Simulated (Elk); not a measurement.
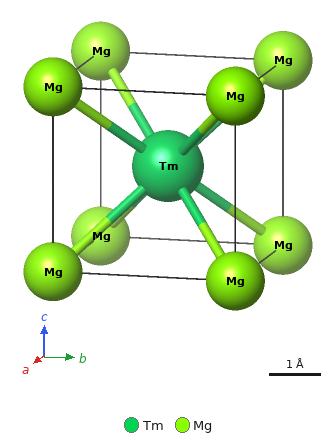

*The structure (ball-and-stick view of the cell of the calculation, seen slightly off an axis).*

**Optical-spectrum calculation of TmMg (part 1 of 2)**

System: TmMg (Pm-3m, 2 atoms in the cell).
Method: DFT, PBE, all-electron APW+lo, Dirac cores, scalar-relativistic bands with second-variational spin-orbit coupling (Elk 11.2.3 (patched build)).

The structure derives from an entry of the Crystallography Open Database. It belongs to a series of runs on one base structure; here: spin-orbit coupling with moments along z; Kerr spectrum broadened by 0.4 eV, Elk.

**The input (elk.in)**
```
tasks
  0
  15

xctype
  20

rgkmax
  7.5

gmaxvr
  14.0

lmaxapw
  9

lmaxo
  7

lmaxi
  2

nrmtscf
  1.5

nempty
  14

epspot
  1e-06

epsengy
  1e-05

maxscl
  160

lradstp
  4

swidth
  0.0018375

reducebf
  0.5

spinpol
  .true.

cmagz
  .true.

spinorb
  .true.

sppath
  './'

avec
  7.08458324122 0.00000000000 0.00000000000
  0.00000000000 7.08458324122 0.00000000000
  0.00000000000 0.00000000000 7.08458324122

atoms
  2
  'Tm.in'
  1
  0.500000000000 0.500000000000 0.500000000000   0.00000 0.00000 -0.50000
  'Mg.in'
  1
  0.000000000000 0.000000000000 0.000000000000   0.00000 0.00000 0.00000

ngridk
  9 9 9

wplot
  90 100 1
  0 0.33
```

**Species file Tm.in**
```
 'Tm'                                       : spsymb
 'thulium'                                  : spname
  -69.0000                                  : spzn
   307948.2263                              : spmass
  0.240772E-06    2.8000    47.9500    700    : rminsp, rmt, rmaxsp, nrmt
  20                                        : nstsp
   1   0   1   2.00000  T                   : nsp, lsp, ksp, occsp, spcore
   2   0   1   2.00000  T
   2   1   1   2.00000  T
   2   1   2   4.00000  T
   3   0   1   2.00000  T
   3   1   1   2.00000  T
   3   1   2   4.00000  T
   3   2   2   4.00000  T
   3   2   3   6.00000  T
   4   0   1   2.00000  T
   4   1   1   2.00000  T
   4   1   2   4.00000  T
   4   2   2   4.00000  T
   4   2   3   6.00000  T
   4   3   3   6.00000  F
   4   3   4   7.00000  F
   5   0   1   2.00000  F
   5   1   1   2.00000  F
   5   1   2   4.00000  F
   6   0   1   2.00000  F
   1                                        : apword
    0.1500   0  F                           : apwe0, apwdm, apwve
   0                                        : nlx
   7                                        : nlorb
   0   2                                    : lorbl, lorbord
    0.1500   0  F                           : lorbe0, lorbdm, lorbve
    0.1500   1  F
   1   2                                    : lorbl, lorbord
    0.1500   0  F                           : lorbe0, lorbdm, lorbve
    0.1500   1  F
   2   2                                    : lorbl, lorbord
    0.1500   0  F                           : lorbe0, lorbdm, lorbve
    0.1500   1  F
   3   2                                    : lorbl, lorbord
    0.1500   0  F                           : lorbe0, lorbdm, lorbve
    0.1500   1  F
   3   2                                    : lorbl, lorbord
    0.1500   0  F                           : lorbe0, lorbdm, lorbve
   -0.1016   0  T
   0   2                                    : lorbl, lorbord
    0.1500   0  F                           : lorbe0, lorbdm, lorbve
   -1.9638   0  T
   1   2                                    : lorbl, lorbord
    0.1500   0  F                           : lorbe0, lorbdm, lorbve
   -0.9340   0  T
```

**Species file Mg.in**
```
 'Mg'                                       : spsymb
 'magnesium'                                : spname
  -12.0000                                  : spzn
   44305.30466                              : spmass
  0.577350E-06    2.2000    43.7580    400    : rminsp, rmt, rmaxsp, nrmt
   5                                        : nstsp
   1   0   1   2.00000  T                   : nsp, lsp, ksp, occsp, spcore
   2   0   1   2.00000  F
   2   1   1   2.00000  F
   2   1   2   4.00000  F
   3   0   1   2.00000  F
   1                                        : apword
    0.1500   0  F                           : apwe0, apwdm, apwve
   0                                        : nlx
  5    : nlorb
   0   2                                    : lorbl, lorbord
    0.1500   0  F                           : lorbe0, lorbdm, lorbve
    0.1500   1  F
   1   2                                    : lorbl, lorbord
    0.1500   0  F                           : lorbe0, lorbdm, lorbve
    0.1500   1  F
   0   2                                    : lorbl, lorbord
    0.1500   0  F                           : lorbe0, lorbdm, lorbve
   -2.9139   0  T
   1   2                                    : lorbl, lorbord
    0.1500   0  F                           : lorbe0, lorbdm, lorbve
   -1.7134   0  T
   2   2
    0.3000   0  F
    0.3000   1  F
```

Launched with:
```bash
OMP_NUM_THREADS=2 elk
```

**Standard output**
```
┌─────────────────────────────────┐
│ Elk code version 11.2.3 started │
└─────────────────────────────────┘

Info(readinput): the functional depends on the density's gradient
 twice the muffin-tin radial points are taken where nrmtscf is not given

┌──────────────────┐
│ Current task : 0 │
└──────────────────┘

Warning(chksvso): spin-orbit splittings by the second variation are low, by 9 per cent in xenon's
 p shell and 22 in radon's: local-orbitals by j (lorbdm 7 and 8, zora) mend levels alone

Info(findsymcrys): atomic basis shift (lattice) :
  0.5000000000      0.5000000000      0.5000000000
See GEOMETRY.OUT for new atomic positions

┌───────────────────┐
│ Current task : 15 │
└───────────────────┘

Warning(chksvso): spin-orbit splittings by the second variation are low, by 9 per cent in xenon's
 p shell and 22 in radon's: local-orbitals by j (lorbdm 7 and 8, zora) mend levels alone

Info(writelsj):
 muffin-tin L, S and J expectation values written to LSJ.OUT

┌──────────────────┐
│ Elk code stopped │
└──────────────────┘
--- run 2 ---

┌─────────────────────────────────┐
│ Elk code version 11.2.3 started │
└─────────────────────────────────┘

Info(readinput): the functional depends on the density's gradient
 twice the muffin-tin radial points are taken where nrmtscf is not given

┌──────────────────┐
│ Current task : 1 │
└──────────────────┘

Warning(chksvso): spin-orbit splittings by the second variation are low, by 9 per cent in xenon's
 p shell and 22 in radon's: local-orbitals by j (lorbdm 7 and 8, zora) mend levels alone

Info(findsymcrys): atomic basis shift (lattice) :
  0.5000000000      0.5000000000      0.5000000000
See GEOMETRY.OUT for new atomic positions

┌───────────────────┐
│ Current task : 15 │
└───────────────────┘

Warning(chksvso): spin-orbit splittings by the second variation are low, by 9 per cent in xenon's
 p shell and 22 in radon's: local-orbitals by j (lorbdm 7 and 8, zora) mend levels alone

Info(writelsj):
 muffin-tin L, S and J expectation values written to LSJ.OUT

┌────────────────────┐
│ Current task : 120 │
└────────────────────┘

Warning(chksvso): spin-orbit splittings by the second variation are low, by 9 per cent in xenon's
 p shell and 22 in radon's: local-orbitals by j (lorbdm 7 and 8, zora) mend levels alone

Info(writepmat):
 momentum matrix elements written to file PMAT.OUT

┌──────────────────┐
│ Elk code stopped │
└──────────────────┘
--- run 3 ---

┌─────────────────────────────────┐
│ Elk code version 11.2.3 started │
└─────────────────────────────────┘

Info(readinput): the functional depends on the density's gradient
 twice the muffin-tin radial points are taken where nrmtscf is not given

┌────────────────────┐
│ Current task : 122 │
└────────────────────┘

Warning(chksvso): spin-orbit splittings by the second variation are low, by 9 per cent in xenon's
 p shell and 22 in radon's: local-orbitals by j (lorbdm 7 and 8, zora) mend levels alone

Info(findsymcrys): atomic basis shift (lattice) :
  0.5000000000      0.5000000000      0.5000000000
See GEOMETRY.OUT for new atomic positions

Info(dielectric):
 dielectric tensor written to EPSILON_ij.OUT
 optical conductivity written to SIGMA_ij.OUT
 plasma frequency written to PLASMA_ij.OUT
 for components
  i = 1, j = 1
  i = 1, j = 2

Info(moke):
 complex Kerr angle in degrees written to KERR.OUT

┌──────────────────┐
│ Elk code stopped │
└──────────────────┘
```

**INFO.OUT (set-up, first and last loops)**
```
┌─────────────────────────┐
│ Elk code version 11.2.3 │
└─────────────────────────┘

All units are atomic (Hartree, Bohr, etc.)

┌──────────────────────────────────────────┐
│ Ground-state run resuming from STATE.OUT │
└──────────────────────────────────────────┘

Lattice vectors :
   7.084583241       0.000000000       0.000000000
   0.000000000       7.084583241       0.000000000
   0.000000000       0.000000000       7.084583241

Reciprocal lattice vectors :
  0.8868814288       0.000000000       0.000000000
   0.000000000      0.8868814288       0.000000000
   0.000000000       0.000000000      0.8868814288

Unit cell volume      :    355.5845824
Brillouin zone volume :   0.6975842759

Muffin-tin inner radius fraction :   0.1000000000E-01

Nuclei treated as point charges

Species : 1 (Tm)
 parameters loaded from : Tm.in
 name : thulium
 nuclear charge    :   -69.00000000
 electronic charge :    69.00000000
 atomic mass :    307948.2263
 muffin-tin radius :    2.800000000
 number of radial points in muffin-tin :   1049
 inner part over the whole radius :   0.9600419773E-02
 number on inner part of muffin-tin    :    757
 approximate nuclear radius :   0.9855047988E-04
 number of mesh points to nuclear radius :    404
 atomic positions (lattice), magnetic fields (Cartesian) :
  1 :   0.00000000  0.00000000  0.00000000    0.00000000  0.00000000  0.00000000

Species : 2 (Mg)
 parameters loaded from : Mg.in
 name : magnesium
 nuclear charge    :   -12.00000000
 electronic charge :    12.00000000
 atomic mass :    44305.30466
 muffin-tin radius :    2.200000000
 number of radial points in muffin-tin :    597
 inner part over the whole radius :   0.9104848433E-02
 number on inner part of muffin-tin    :    417
 approximate nuclear radius :   0.5710277704E-04
 number of mesh points to nuclear radius :    193
 atomic positions (lattice), magnetic fields (Cartesian) :
  1 :   0.50000000  0.50000000  0.50000000    0.00000000  0.00000000  0.00000000

Total number of atoms per unit cell :    2
Total muffin-tin volume :    136.5545607
 ratio of muffin-tin to unit cell volume :   0.3840283506

Spin treatment :
 spin-polarised
 spin-orbit coupling
 global magnetic field (Cartesian) :    0.000000000       0.000000000       0.000000000
 collinear magnetisation in z-direction

Number of Bravais lattice symmetries :   48
Number of crystal symmetries         :    8
Crystal has inversion symmetry
Real symmetric eigensolver will be used

k-point grid :     14    14    14
k-point offset :    0.000000000       0.000000000       0.000000000
k-point set is reduced with full crystal symmetry group
Total number of k-points :      408

Muffin-tin radius times maximum |G+k| :    7.500000000
 using average radius
Maximum |G+k| for APW functions       :    3.000000000
Maximum (1/2)|G+k|²                   :    4.500000000
Maximum |G| for potential and density :    14.00000000
Constant for pseudocharge density :   10
 order of it for each species :   17  17
 order of it for pair densities of each species (exact exchange by exxq0 0: 18) :   14   8
Radial integration step length :    4

G-vector grid sizes :     32    32    32
Number of G-vectors :    16519

Maximum angular momentum used for
 APW functions            :    9
 outer part of muffin-tin :    7
 inner part of muffin-tin :    2

Total nuclear charge    :   -81.00000000
Total core charge       :    48.00000000
Total valence charge    :    33.00000000
Total excess charge     :    0.000000000
Total electronic charge :    81.00000000

Effective Wigner radius, rₛ :    1.015756862

Number of empty states         :     28
Total number of valence states :     90
Total number of core states    :     48

Third-order local-orbitals added for an l without core states : T
Total number of local-orbitals :     55

Exchange-correlation functional :     20     0     0
 Perdew-Burke-Ernzerhof, Phys. Rev. Lett. 77, 3865 (1996)
 gradient requirement :    1
 generalised gradient approximation (GGA)

Smearing type :    3
 Fermi-Dirac
Smearing width :   0.1837500000E-02
Effective electronic temperature (K) :    580.2366081

Mixing type :    3
 Broyden mixing, J. Phys. A: Math. Gen. 17, L317 (1984)

Potential read in from STATE.OUT

┌──────────────────────────────┐
│ Self-consistent loop started │
└──────────────────────────────┘

┌─────────────────┐
│ Loop number : 1 │
└─────────────────┘

Energies :
 Fermi                       :     0.18422017515567
 sum of occupied eigenvalues :     -8425.6528182864
 electron kinetic            :      15241.539206279
 core electron kinetic       :      14776.307953576
 Coulomb                     :     -28720.679613300
 Coulomb potential           :     -23269.743576492
 nuclear-nuclear             :     -1075.9242699356
 electron-nuclear            :     -32036.398586951
 Hartree                     :      4391.6432435869
 Madelung                    :     -17085.807825054
 xc potential                :     -397.42352125143
 xc effective B-field        :    -0.24616442645913E-01
 external B-field            :      0.0000000000000
 exchange                    :     -298.86246191503
 correlation                 :     -4.5306271824742
 electron entropic           :    -0.30900270575195E-02
 total energy                :     -13782.536586146
 (external B-field energy excluded from total)

Charges :
 core                        :    48.00000000
 valence                     :    33.00000000
 interstitial                :    3.198161437
 muffin-tins (core leakage)
  species : 1 (Tm)
   atom 1                    :    67.27461774     (  0.4902918178E-06)
  species : 2 (Mg)
   atom 1                    :    10.52722082     ( -0.3406489077E-06)
 total in muffin-tins        :    77.80183856
 total calculated charge     :    81.00014435
 total charge                :    81.00000000
 error                       :   0.1443537532E-03

Moments :
 interstitial                :  -0.3811148892E-01
 muffin-tins
  species : 1 (Tm)
   atom 1                    :    1.078851649
  species : 2 (Mg)
   atom 1                    :  -0.5908987426E-02
 total in muffin-tins        :    1.072942662
 total moment                :    1.034831173

┌─────────────────┐
│ Loop number : 2 │
└─────────────────┘
```

Run time: the Elk run behind this (2 atoms in its input) took 8.3 min of wall time on 2 threads of Arm Neoverse V1. The host was shared, so the time is rough.
